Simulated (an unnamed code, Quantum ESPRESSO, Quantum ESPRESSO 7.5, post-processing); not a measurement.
**Charging Sr(111), 5 layers**

How does the Fermi level of Sr(111), 5 layers move as charge is added against a counter-electrode?

Program: Quantum ESPRESSO 7.5. Level of theory: plane-wave DFT, PBE, GBRV ultrasoft pseudopotentials (geometry by the unnamed code with PAW datasets; geometry under PBE). Results are calculated unless marked as measured.

Experimental background.

For Sr (polycrystalline sample, no single face), “Anisotropic work function of elemental crystals” (2019, arxiv:1902.07811) quotes earlier work: work function, loosely compared (polycrystalline sample, no single face) 2.59 eV.

This is a report of a sequence of runs, with most program output left out.

### 1. Set-up

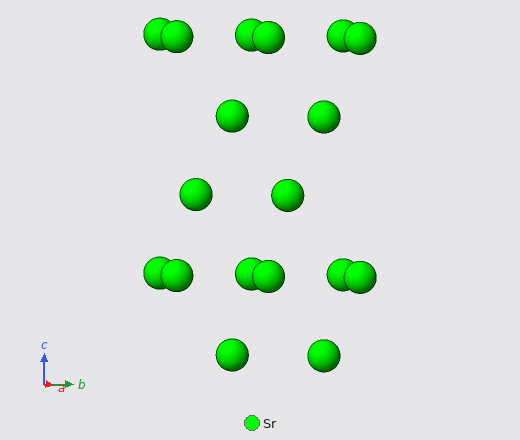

The cell as given, from the side, with the c axis up (strontium green). 1×2×1 cells are drawn. Some periodic images of atoms are drawn too.

The cell holds 5 atoms: 5 Sr. Cell: a = 4.299 Å, b = 4.299 Å, c = 29.041 Å, α = 90.0°, β = 90.0°, γ = 60.0°. It derives from Sr. Vacuum lies along c.

Coordinates:

```cif
data_structure
_symmetry_space_group_name_H-M 'P 1'
_symmetry_Int_Tables_number 1
_cell_length_a 4.2992
_cell_length_b 4.2992
_cell_length_c 29.0412
_cell_angle_alpha 90.000
_cell_angle_beta 90.000
_cell_angle_gamma 60.000
_cell_volume 464.86
loop_
_atom_site_label
_atom_site_type_symbol
_atom_site_fract_x
_atom_site_fract_y
_atom_site_fract_z
_atom_site_occupancy
Sr1 Sr 0.66667 0.66667 0.25825 1
Sr2 Sr 0.00000 0.00000 0.37913 1
Sr3 Sr 0.33333 0.33333 0.50000 1
Sr4 Sr 0.66667 0.66667 0.62087 1
Sr5 Sr 0.00000 0.00000 0.74175 1
```

### 2. Relaxation with the unnamed code

The geometry comes first, from a plane-wave PAW code, so that the later runs on this slab share one structure.

input.yaml

```yaml
crystal:
  lattice:
    - [4.2992092296, 0.0, 0.0]
    - [2.1496046148, 3.723224409, 0.0]
    - [0.0, 0.0, 29.0411585467]
  atoms:
    - { symbol: Sr, position: [0.6666666667, 0.6666666667, 0.2582541598] }
    - { symbol: Sr, position: [0.0, 0.0, 0.3791270799] }
    - { symbol: Sr, position: [0.3333333333, 0.3333333333, 0.5] }
    - { symbol: Sr, position: [0.6666666667, 0.6666666667, 0.6208729201] }
    - { symbol: Sr, position: [0.0, 0.0, 0.7417458402] }
kpoints:
  mp_grid: { grid: [6, 6, 1] }
hamiltonian:
  xc: pbe
scf:
  occupations: { method: fermi_dirac, width: 0.1 }
  convergence: { dr2_threshold: 1.0e-08 }
efield:
  axis: 3
  dipole_correction: true
  ramp_position: 0.97
  ramp_width: 0.04
relax:
  f_tol: 0.01
  constraints: [{ sites: [0, 1, 2] }]
output:
  write_potential: true
  write_density: true
  volumetric_format: npy
```

The run is started by

```console
$ dft run input.yaml --threads 4 --pin off --max-ram 8192MiB --backend cpu --events-out ev --progress --plain --runs-dir out
```

It took 19 s on 4 threads of Arm Neoverse N1, shared host; peak memory 0.68 GiB.

Relaxation path:

| step | energy less that of the first step (eV) | largest force component (eV/Å) |
| --- | --- | --- |
| 1 | 0.0000 | 0.0682 |
| 2 | -0.0023 | 0.0457 |
| 3 | -0.0039 | 0.0124 |
| 4 | -0.0041 | 0.0019 |

Forces are held to the 6 operations that the run works with; a distortion that breaks them can't arise in this run.

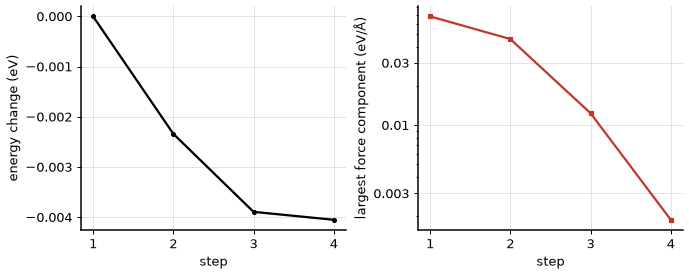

Energy and largest force along the relaxation.

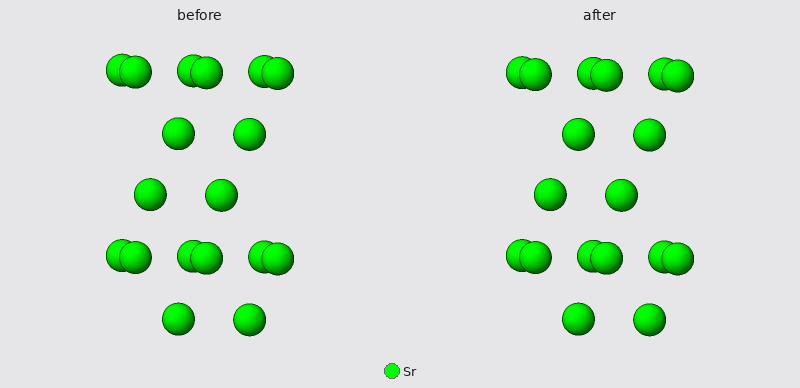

The structure before and after the relaxation, drawn at the same scale.

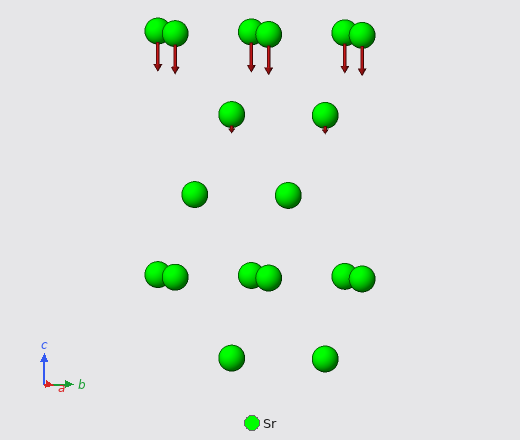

Displacements in the relaxation, exaggerated; the longest in the cell stands for 0.14 Å. 1×2×1 cells are drawn. Some periodic images of atoms are drawn too.

The atoms that moved most (Å):

| atom | dx | dy | dz | length |
| --- | --- | --- | --- | --- |
| Sr5 | 0.000 | 0.000 | -0.142 | 0.142 |
| Sr4 | 0.000 | 0.000 | -0.038 | 0.038 |

 Held were the atoms numbered 1, 2 and 3; the forces quoted are those on the free ones.

Numbers from this step:

- free energy: -17720.5110 eV
- energy at zero smearing: -17720.3866 eV
- smearing term TS: 0.2488 eV
- Fermi energy: 1.997 eV
- gap by band count: 0.004931 eV
- symmetry operations: 6
- work function of the upper face: 2.682 eV
- work function of the lower face: 2.709 eV
- dipole along the normal: 0.002396 e·Å

### 3. Ground state: charge -0.048 e a cell

ESM with bc3 puts vacuum below and a metal electrode at the cell's upper end, z = c/2, which holds the counter charge and sets the zero of potential. tot_charge counts missing electrons, so a negative value adds electrons. The energies and forces that the log prints for charged cells are not used here.

Level of this step: plane-wave DFT, PBE, GBRV ultrasoft pseudopotentials (Quantum ESPRESSO 7.5).

q0.in

```
&control
  prefix = 'q0'
  outdir = './out'
  pseudo_dir = './pseudo'
  calculation = 'scf'
  tprnfor = .true.
/
&system
  ibrav = 0
  nat = 5
  ntyp = 1
  ecutwfc = 40
  ecutrho = 200
  occupations = 'smearing'
  smearing = 'mv'
  degauss = 0.02
  assume_isolated = 'esm'
  esm_bc = 'bc3'
  tot_charge = -0.048
/
&electrons
  conv_thr = 1e-08
  mixing_beta = 0.4
  electron_maxstep = 120
  mixing_mode = 'local-TF'
/
ATOMIC_SPECIES
  Sr  87.6200  sr_pbe_v1.uspp.F.UPF
CELL_PARAMETERS angstrom
  4.29920922958954 0.00000000000000 0.00000000000000
  2.14960461479477 3.72322440900906 0.00000000000000
  0.00000000000000 0.00000000000000 29.04115854670000
ATOMIC_POSITIONS crystal
  Sr  0.666666666667 0.666666666667 -0.222087677470
  Sr  0.000000000000 0.000000000000 -0.101214757370
  Sr  0.333333333333 0.333333333333 0.019658162730
  Sr  0.666666666667 0.666666666667 0.139210028951
  Sr  -0.000000000000 -0.000000000000 0.256521565443
K_POINTS automatic
  6 6 1 0 0 0
```

The run is started by

```console
$ OMP_NUM_THREADS=1 mpirun -n 4 pw.x -nk 2 -in q0.in > q0.out
```

The run finished, but its numbers are not taken as the system's. The fault: added electrons spill across the gap towards the electrode.

### 4. Ground state: charge -0.024 e

The charge is stepped; where the run before has converged, its density is the start.

q1.in is the input of step 3 with these lines changed:

```diff
@@ -1,3 +1,3 @@
 &control
-  prefix = 'q0'
+  prefix = 'q1'
   outdir = './out'
@@ -18,3 +18,3 @@
   esm_bc = 'bc3'
-  tot_charge = -0.048
+  tot_charge = -0.024
 /
@@ -25,2 +25,3 @@
   mixing_mode = 'local-TF'
+  startingpot = 'file'
 /
```

The run is started by

```console
$ cp -r out/q0.save out/q1.save
$ OMP_NUM_THREADS=1 mpirun -n 4 pw.x -nk 2 -in q1.in > q1.out
```

This step gave:

* Fermi energy: -1.528 eV
* vacuum line at the lower end of the cell, over the Fermi level: 2.675 eV
* slope of the potential above: -0.2713 eV/Å
* vacuum line at the upper end of the cell, over the Fermi level: 1.527 eV

### 5. Self-consistent run

q2.in is the input of step 4 with these lines changed:

```diff
@@ -1,3 +1,3 @@
 &control
-  prefix = 'q1'
+  prefix = 'q2'
   outdir = './out'
@@ -18,3 +18,3 @@
   esm_bc = 'bc3'
-  tot_charge = -0.024
+  tot_charge = 0.0
 /
```

The run is started by

```console
$ cp -r out/q1.save out/q2.save
$ OMP_NUM_THREADS=1 mpirun -n 4 pw.x -nk 2 -in q2.in > q2.out
```

Numbers from this step:

```
Fermi energy                                                   : -2.651 eV
slope of the potential above                                   : 3.25e-4 eV/Å
vacuum line at the upper end of the cell, over the Fermi level : 2.651 eV
```

The run needed 47 iterations to bring the estimated error under 1e-08 Ry.

The electrode's potential over the Fermi level goes from 1.527 to 2.651 eV, the far face's from 2.675 to 2.675 eV.

### 6. SCF with pw.x: charge 0.024 e

q3.in is the input of step 5 with these lines changed:

```diff
@@ -1,3 +1,3 @@
 &control
-  prefix = 'q2'
+  prefix = 'q3'
   outdir = './out'
@@ -18,3 +18,3 @@
   esm_bc = 'bc3'
-  tot_charge = 0.0
+  tot_charge = 0.024
 /
```

The run is started by

```console
$ cp -r out/q2.save out/q3.save
$ OMP_NUM_THREADS=1 mpirun -n 4 pw.x -nk 2 -in q3.in > q3.out
```

Read from the output:

| Property | Result |
| --- | --- |
| Fermi energy | -3.861 eV |
| vacuum line at the lower end of the cell, over the Fermi level | 2.678 eV |
| slope of the potential above | 0.2724 eV/Å |
| vacuum line at the upper end of the cell, over the Fermi level | 3.862 eV |

The electrode's potential over the Fermi level goes from 2.651 to 3.862 eV, the far face's from 2.675 to 2.678 eV.

### 7. Ground state: charge 0.048 e

q4.in is the input of step 6 with these lines changed:

```diff
@@ -1,3 +1,3 @@
 &control
-  prefix = 'q3'
+  prefix = 'q4'
   outdir = './out'
@@ -18,3 +18,3 @@
   esm_bc = 'bc3'
-  tot_charge = 0.024
+  tot_charge = 0.048
 /
```

The run is started by

```console
$ cp -r out/q3.save out/q4.save
$ OMP_NUM_THREADS=1 mpirun -n 4 pw.x -nk 2 -in q4.in > q4.out
```

Numbers from this step:

| Item | Value |
| --- | --- |
| Fermi energy | -5.130 eV |
| vacuum line at the lower end of the cell, over the Fermi level | 2.674 eV |
| slope of the potential above | 0.5446 eV/Å |
| vacuum line at the upper end of the cell, over the Fermi level | 5.131 eV |

The electrode's potential over the Fermi level goes from 3.862 to 5.131 eV, the far face's from 2.678 to 2.674 eV.

### 8. Self-consistent run: charge 0.096 e

q5.in is the input of step 7 with these lines changed:

```diff
@@ -1,3 +1,3 @@
 &control
-  prefix = 'q4'
+  prefix = 'q5'
   outdir = './out'
@@ -18,3 +18,3 @@
   esm_bc = 'bc3'
-  tot_charge = 0.048
+  tot_charge = 0.096
 /
```

The run is started by

```console
$ cp -r out/q4.save out/q5.save
$ OMP_NUM_THREADS=1 mpirun -n 4 pw.x -nk 2 -in q5.in > q5.out
```

Read from the output:

- Fermi energy: -7.794 eV
- vacuum line at the lower end of the cell, over the Fermi level: 2.680 eV
- slope of the potential above: 1.089 eV/Å
- vacuum line at the upper end of the cell, over the Fermi level: 7.796 eV

The electrode's potential over the Fermi level goes from 5.131 to 7.796 eV, the far face's from 2.674 to 2.680 eV.

Gauss's law asks for a slope of 180.95 q/A = 1.085 eV/Å in the gap; the run gives 1.089.

Each curve counts from the Fermi level of its own run.

The potential energy (potential at -0.024 e) oscillates, so the rows of the table below give means over windows of 3.48 Å about each position, cut where the curve ends. Its maxima inside the range that stand out by 2 % of the span (Å: eV): -4.7: 1.61, -1.2: 1.64, 2.3: 1.58, 5.7: 1.45, 10.6: 2.44. Its minima: -6.5: -14.8, -2.9: -14.8, 0.6: -14.8, 4.1: -14.7, 7.4: -14.9.

The runs together. Potential energy against z; means over each step:

| z (Å) | potential at -0.024 e (eV) | potential at 0 e (eV) | potential at 0.024 e (eV) | potential at 0.048 e (eV) | potential at 0.096 e (eV) |
| --- | --- | --- | --- | --- | --- |
| -12.78 | 2.67 | 2.67 | 2.68 | 2.67 | 2.68 |
| -9.30 | 2.10 | 2.10 | 2.10 | 2.10 | 2.11 |
| -5.82 | -4.19 | -4.19 | -4.19 | -4.19 | -4.18 |
| -2.34 | -4.05 | -4.05 | -4.05 | -4.05 | -4.04 |
| 1.14 | -4.08 | -4.08 | -4.08 | -4.08 | -4.07 |
| 4.62 | -4.11 | -4.11 | -4.10 | -4.10 | -4.10 |
| 8.10 | -4.09 | -4.10 | -4.11 | -4.12 | -4.11 |
| 11.58 | 2.23 | 2.59 | 3.02 | 3.50 | 4.59 |

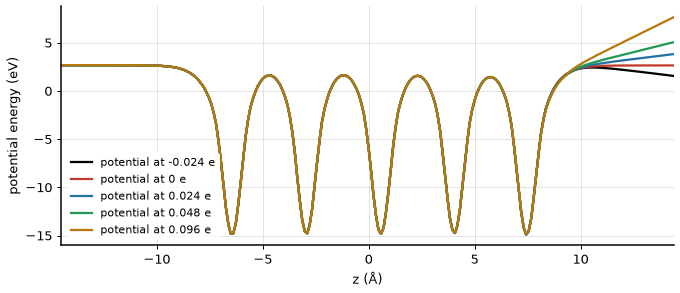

Potential energy against z.

### 9. Potential against charge, and the capacitance

Read from the output:

| Property | Result |
| --- | --- |
| mean capacitance (straight-line fit) | 1.907 μF/cm² |
| effective gap ε₀/C | 4.643 Å |

Electrode's potential less the Fermi level against charge of the slab:

| charge of the slab (1e13 e/cm²) | electrode's potential less the Fermi level (eV) |
| --- | --- |
| -1.50 | 1.53 |
| 0.00 | 2.65 |
| 1.50 | 3.86 |
| 3.00 | 5.13 |
| 6.00 | 7.80 |

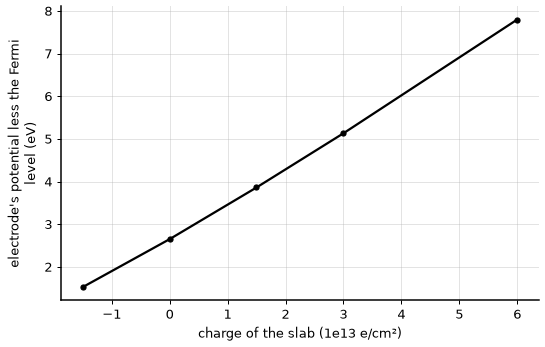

Electrode's potential less the Fermi level, plotted against charge of the slab.

Differential capacitance against charge of the slab:

| charge of the slab (1e13 e/cm²) | differential capacitance (μF/cm²) |
| --- | --- |
| -0.75 | 2.14 |
| 0.75 | 1.98 |
| 2.25 | 1.89 |
| 4.50 | 1.80 |

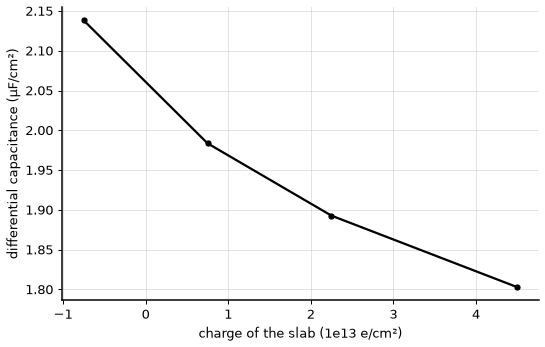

Differential capacitance, plotted against charge of the slab.

### 10. SCF with pw.x: constant Fermi level -5.0 eV

GC-SCF turns the question round: the Fermi level is set (gcscf_mu, against the electrode) and the charge is found.

mu0.in is the input of step 8 with these lines changed:

```diff
@@ -1,3 +1,3 @@
 &control
-  prefix = 'q5'
+  prefix = 'mu0'
   outdir = './out'
@@ -18,10 +18,14 @@
   esm_bc = 'bc3'
-  tot_charge = 0.096
+  lgcscf = .true.
+  gcscf_mu = -5.0
+  gcscf_conv_thr = 0.001
 /
 &electrons
-  conv_thr = 1e-08
-  mixing_beta = 0.4
-  electron_maxstep = 120
-  mixing_mode = 'local-TF'
-  startingpot = 'file'
+  conv_thr = 1e-09
+  mixing_beta = 0.2
+  electron_maxstep = 160
+  mixing_mode = 'TF'
+  diagonalization = 'rmm-davidson'
+  diago_rmm_conv = .false.
+  diago_full_acc = .true.
 /
```

The run is started by

```console
$ OMP_NUM_THREADS=1 mpirun -n 4 pw.x -nk 2 -in mu0.in > mu0.out
```

Numbers from this step:

```
Fermi energy                                                   : -5 eV
charge found by GC-SCF                                         : 0.04557 e
vacuum line at the lower end of the cell, over the Fermi level : 2.691 eV
slope of the potential above                                   : 0.5170 eV/Å
vacuum line at the upper end of the cell, over the Fermi level : 5.001 eV
```

The potential energy, planar mean oscillates, so the rows of the table below give means over windows of 3.48 Å about each position, cut where the curve ends. Its maxima inside the range that stand out by 2 % of the span (Å: eV): -4.7: 1.63, -1.2: 1.65, 2.3: 1.58, 5.7: 1.44. Its minima: -6.5: -14.8, -2.9: -14.8, 0.6: -14.8, 4.1: -14.7, 7.4: -14.9.

Electrostatic potential energy of an electron; zero at the Fermi level. The potential energy, planar mean by z; means over each step:

| z (Å) | potential energy, planar mean (eV) |
| --- | --- |
| -12.78 | 2.69 |
| -9.30 | 2.12 |
| -5.82 | -4.17 |
| -2.34 | -4.04 |
| 1.14 | -4.07 |
| 4.62 | -4.10 |
| 8.10 | -4.12 |
| 11.58 | 3.45 |

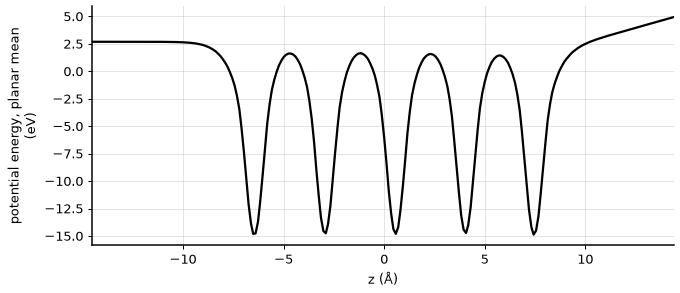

Potential energy, planar mean against z.

Gauss's law asks for a slope of 180.95 q/A = 0.515 eV/Å in the gap; the run gives 0.517.

(Part 1 of 2 ends here.)

[Logs are printed without paths, hosts, clocks, repeated set-up lines and the standing remarks that a program may print on its own settings, such as how far it seeks lower states.]

[Hosts, paths, dates, database ids (printed as entryN), source tags and the programs' standing remarks are cut or masked in the printed files.]

[Maps of the electrostatic potential energy from the unnamed code leave out the sawtooth potential of an applied field or a dipole correction, so their vacuum need not be flat; planar profiles and work functions include it.]
